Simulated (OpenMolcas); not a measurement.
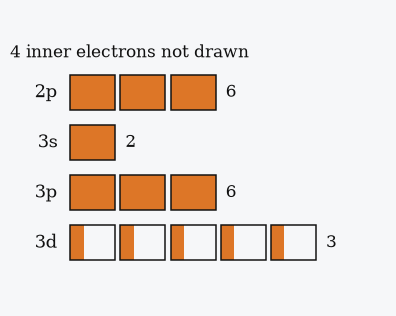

The outer shells of the leading configuration of the lowest level: a box for each of the 2l + 1 orbitals, shaded by the share of the shell that is filled, with the electron count at the right.

Run report: Cr³⁺, multiconfigurational calculation (part 1 of 2)

System: Cr³⁺, among 4 point charges of −3 e at 1.76 Å, square (D4h), whose field is part of the energies.
Method: state-averaged CASSCF, active space 3 electrons in the shell 3d, basis ANO-RCC-VTZP, DKH2 scalar Hamiltonian, spin-orbit coupling by RASSI with atomic mean-field integrals (OpenMolcas).

### Input file
```
&GATEWAY
Coord
1

Cr 0.0 0.0 0.0
Basis=ANO-RCC-VTZP
Group=XYZ
NoMove
AngMom=0.0 0.0 0.0
AMFI
XField
2 Angstrom 0
1.760000 0.000000 0.000000 -3.000000
0.000000 1.760000 0.000000 -3.000000
&SEWARD
&RASSCF
FileOrb=start.orb
Symmetry=1
Spin=4
nActEl=3 0 0
Inactive=3 6
Ras2=5 0
CIRoot=10 10 1
SDav=10
CIMx=300
Iter=120 100
PrWF=0.3
OrbListing=Nothing
MaxOrb=0
SupSym
1
15 4 5 6 7 8 12 13 14 15 16 17 18 19 20 21
0
>>> COPY $Project.JobIph JOB001
&RASSCF
FileOrb=start.orb
Symmetry=1
Spin=2
nActEl=3 0 0
Inactive=3 6
Ras2=5 0
CIRoot=40 40 1
SDav=40
CIMx=300
Iter=120 100
PrWF=0.3
OrbListing=Nothing
MaxOrb=0
SupSym
1
15 4 5 6 7 8 12 13 14 15 16 17 18 19 20 21
0
>>> COPY $Project.JobIph JOB002
&RASSI
NrOfJobIphs=2 10 40
1 2 3 4 5 6 7 8 9 10
1 2 3 4 5 6 7 8 9 10 11 12 13 14 15 16 17 18 19 20 21 22 23 24 25 26 27
28 29 30 31 32 33 34 35 36 37 38 39 40
IphNames
JOB001
JOB002
EJob
SpinOrbit
DIPRint=1.0
SOCoupling=1000.0
Subsets=2
Property=9
'ANGMOM' 1 'ANGMOM' 2 'ANGMOM' 3 'MLTPL  1' 1 'MLTPL  1' 2 'MLTPL  1' 3
'AMFI' 1 'AMFI' 2 'AMFI' 3
SOProperty=3
'ANGMOM' 1 'ANGMOM' 2 'ANGMOM' 3
```

The file start.orb holds starting orbitals from an earlier step. A driver script formed the levels outside the program, from RASSI's spin-orbit matrix and the active-space energies, averaged over the components of each term or state.

Hardware: 1 thread of Arm Neoverse V2, 24 GiB of memory available, shared host.

Command:
```bash
OMP_NUM_THREADS=1 MOLCAS_MEM=1689 MOLCAS_PROJECT=a pymolcas a.inp > a.log  # once for each step of the input, in one work folder
```

### Output (extracts)
```
--- SEWARD ---
Basis set label: CR.ANO-RCC...6S5P3D2F1G.

      Electronic valence basis set:
      ------------------
      Associated Effective Charge  24.000000 au
      Associated Actual Charge     24.000000 au
      Nuclear Model: Point charge

      Shell  nPrim  nBasis  Cartesian Spherical Contaminant
         s      21       6        X
         p      15       5        X
         d      10       3                 X
         f       6       2                 X
         g       4       1                 X
                  Relativistic Douglas-Kroll-Hess integrals:
                    - DKH order of Hamiltonian: 2
                    - DKH order of Properties : 0
                  Atomic mean-field integrals
--- RASSCF ---
Wave function specifications:
      -----------------------------

      Number of closed shell electrons          18
      Number of electrons in active shells       3
      Max number of holes in RAS1 space          0
      Max nr of electrons in RAS3 space          0
      Number of inactive orbitals                9
      Number of active orbitals                  5
      Number of secondary orbitals              45
      Spin quantum number                      1.5
      State symmetry                             1
Orbital specifications:
      -----------------------

      Symmetry species                           1   2
                                                ag  au
      Frozen orbitals                            0   0
      Inactive orbitals                          3   6
      Active orbitals                            5   0
      RAS1 orbitals                              0   0
      RAS2 orbitals                              5   0
      RAS3 orbitals                              0   0
      Secondary orbitals                        22  23
      Deleted orbitals                           0   0
      Number of basis functions                 30  29
      Number of CSFs                            10
      Number of root(s) required                10
      Iter CI   SX   CI       RASSCF       Energy    max ROT     max BLB   max BLB  Level Ln srch  Step   QN
          iter iter root      energy       change     param      element    value   shift minimum  type update
 Nr of preliminary CI iterations:   1
      Total energies have been shifted. Add                -1000.00 au
        1   1   13    0   -58.34938642    0.00E+00  -3.00E-01*   4  10 2 -4.25E-01*  0.00   0.00    SX    NO
        2   1   17    0   -58.57672073   -2.27E-01*  1.78E-01*   6  12 2  2.25E-01*  0.00   0.00    SX    NO
        3   1   15    0   -58.57982099   -3.10E-03* -2.00E-01*   4  10 2 -1.09E-01*  0.00   0.00    SX    NO
        4   1   16    0   -58.59181272   -1.20E-02*  2.27E-01*   6  12 2  9.11E-02*  0.00   0.00    SX    NO
        5   1   14    0   -58.57412649    1.77E-02* -7.23E-02    6  12 2 -9.04E-02*  0.00   0.40    LS   YES
        6   1   15    0   -58.59684143   -2.27E-02* -9.52E-02    7  15 1  3.06E-02*  0.00   1.90    SX   YES
        7   1   15    0   -58.60315429   -6.31E-03*  2.35E-02    6  12 2  2.18E-02*  0.00   0.77    QN   YES
        8   1   12    0   -58.60376595   -6.12E-04* -5.71E-03    7  15 1  2.71E-03*  0.00   0.83    QN   YES
        9   1   12    0   -58.60380516   -3.92E-05* -9.45E-04    5  13 1  4.79E-04*  0.00   1.14    QN   YES
       10   1   11    0   -58.60380616   -9.95E-07*  3.89E-04    6  12 2  2.08E-04*  0.00   0.82    QN   YES
       11   1    9    0   -58.60380625   -9.18E-08* -9.75E-05    6  19 1  4.87E-05   0.00   0.81    QN   YES
       12   1    8    0   -58.60380626   -1.02E-08* -1.77E-05    5  11 2 -1.94E-05   0.00   0.85    QN   YES
       13   1    6    0   -58.60380626   -5.92E-10   7.59E-06    6  12 2  2.56E-06   0.00   0.87    QN   YES
      Convergence after 13 iterations
       14   1    6    0   -58.60380626   -2.82E-11   7.59E-06    4  17 1  1.11E-06   0.00   0.87    QN   YES
      Natural orbitals and occupation numbers for root  1
      sym 1:   0.969844   0.030156   1.000000   0.969844   0.030156
      Natural orbitals and occupation numbers for root  2
      sym 1:   1.000000   1.000000   1.000000  -0.000000  -0.000000
      Natural orbitals and occupation numbers for root  3
      sym 1:   0.937430   0.062570   1.000000   0.937430   0.062570
::    RASSCF root number  1 Total energy:  -1058.70255965
::    RASSCF root number  2 Total energy:  -1058.66611658
::    RASSCF root number  3 Total energy:  -1058.66584945
::    RASSCF root number  4 Total energy:  -1058.66584945
::    RASSCF root number  5 Total energy:  -1058.62357788
::    RASSCF root number  6 Total energy:  -1058.61934457
::    RASSCF root number  7 Total energy:  -1058.61934457
::    RASSCF root number  8 Total energy:  -1058.52020880
::    RASSCF root number  9 Total energy:  -1058.47760582
::    RASSCF root number 10 Total energy:  -1058.47760582
--- RASSCF ---
Wave function specifications:
      -----------------------------

      Number of closed shell electrons          18
      Number of electrons in active shells       3
      Max number of holes in RAS1 space          0
      Max nr of electrons in RAS3 space          0
      Number of inactive orbitals                9
      Number of active orbitals                  5
      Number of secondary orbitals              45
      Spin quantum number                      0.5
      State symmetry                             1
Orbital specifications:
      -----------------------

      Symmetry species                           1   2
                                                ag  au
      Frozen orbitals                            0   0
      Inactive orbitals                          3   6
      Active orbitals                            5   0
      RAS1 orbitals                              0   0
      RAS2 orbitals                              5   0
      RAS3 orbitals                              0   0
      Secondary orbitals                        22  23
      Deleted orbitals                           0   0
      Number of basis functions                 30  29
      Number of CSFs                            40
      Number of root(s) required                40
      Iter CI   SX   CI       RASSCF       Energy    max ROT     max BLB   max BLB  Level Ln srch  Step   QN
          iter iter root      energy       change     param      element    value   shift minimum  type update
 Nr of preliminary CI iterations:   1
      Total energies have been shifted. Add                -1000.00 au
        1   1   14    0   -58.48974551    0.00E+00   4.19E-02    8  16 1 -1.13E-02*  0.00   0.00    SX    NO
        2   1   16    0   -58.48941468    3.31E-04*  4.96E-02    4  12 2 -2.45E-02*  0.00   0.00    SX    NO
        3   1   18    0   -58.48911453    3.00E-04* -6.52E-02    4  12 2  2.54E-02*  0.00   0.00    SX    NO
        4   1   16    0   -58.48721270    1.90E-03* -7.69E-02    4  12 2 -3.29E-02*  0.00   0.00    SX    NO
        5   1   18    0   -58.48714631    6.64E-05* -5.10E-02    4  12 2  3.81E-02*  0.00   0.49    SX   YES
        6   1   14    0   -58.49065182   -3.51E-03*  9.34E-03    4  12 2 -5.62E-03*  0.00   0.78    QN   YES
        7   1   14    0   -58.49095867   -3.07E-04*  3.54E-03    4  12 2 -2.23E-03*  0.00   1.39    QN   YES
        8   1   12    0   -58.49098655   -2.79E-05* -1.15E-03    4  12 2  6.11E-04*  0.00   0.89    QN   YES
        9   1   10    0   -58.49098737   -8.27E-07*  3.39E-04    6  14 1  1.14E-04*  0.00   0.73    QN   YES
       10   1    8    0   -58.49098755   -1.78E-07*  2.73E-05    5  11 2 -3.40E-05   0.00   0.94    QN   YES
       11   1    6    0   -58.49098755   -2.34E-09  -7.90E-06    4  12 2  1.09E-05   0.00   0.84    QN   YES
      Convergence after 11 iterations
       12   1    6    0   -58.49098755   -1.35E-10  -7.90E-06    6  20 1  4.00E-07   0.00   0.84    QN   YES
      Natural orbitals and occupation numbers for root  1
      sym 1:   0.031057   0.183496   1.779785   0.982921   0.022741
      Natural orbitals and occupation numbers for root  2
      sym 1:   0.031057   0.183496   0.982921   1.779785   0.022741
      Natural orbitals and occupation numbers for root  3
      sym 1:   0.040747   0.963012   0.987376   0.987376   0.021490
::    RASSCF root number  1 Total energy:  -1058.63471810
::    RASSCF root number  2 Total energy:  -1058.63471810
::    RASSCF root number  3 Total energy:  -1058.63355460
::    RASSCF root number  4 Total energy:  -1058.62436177
::    RASSCF root number  5 Total energy:  -1058.62195191
::    RASSCF root number  6 Total energy:  -1058.61227176
::    RASSCF root number  7 Total energy:  -1058.61227176
::    RASSCF root number  8 Total energy:  -1058.61136266
::    RASSCF root number  9 Total energy:  -1058.58466404
::    RASSCF root number 10 Total energy:  -1058.57456977
::    RASSCF root number 11 Total energy:  -1058.57456977
::    RASSCF root number 12 Total energy:  -1058.57236009
::    RASSCF root number 13 Total energy:  -1058.57096524
::    RASSCF root number 14 Total energy:  -1058.56421767
::    RASSCF root number 15 Total energy:  -1058.56421767
::    RASSCF root number 16 Total energy:  -1058.56420872
::    RASSCF root number 17 Total energy:  -1058.53607879
::    RASSCF root number 18 Total energy:  -1058.52932273
::    RASSCF root number 19 Total energy:  -1058.52269313
::    RASSCF root number 20 Total energy:  -1058.52269313
::    RASSCF root number 21 Total energy:  -1058.51977793
::    RASSCF root number 22 Total energy:  -1058.50166796
::    RASSCF root number 23 Total energy:  -1058.50166796
::    RASSCF root number 24 Total energy:  -1058.50059976
::    RASSCF root number 25 Total energy:  -1058.47403792
::    RASSCF root number 26 Total energy:  -1058.45472121
::    RASSCF root number 27 Total energy:  -1058.44523790
::    RASSCF root number 28 Total energy:  -1058.44226792
::    RASSCF root number 29 Total energy:  -1058.43914309
::    RASSCF root number 30 Total energy:  -1058.43914309
```

(Continued in part 2.) Outcome of the run: converged.

Timing: the OpenMolcas run behind this took 9.9 s (wall time) on one thread of Arm Neoverse V2. The machine was shared with other jobs.
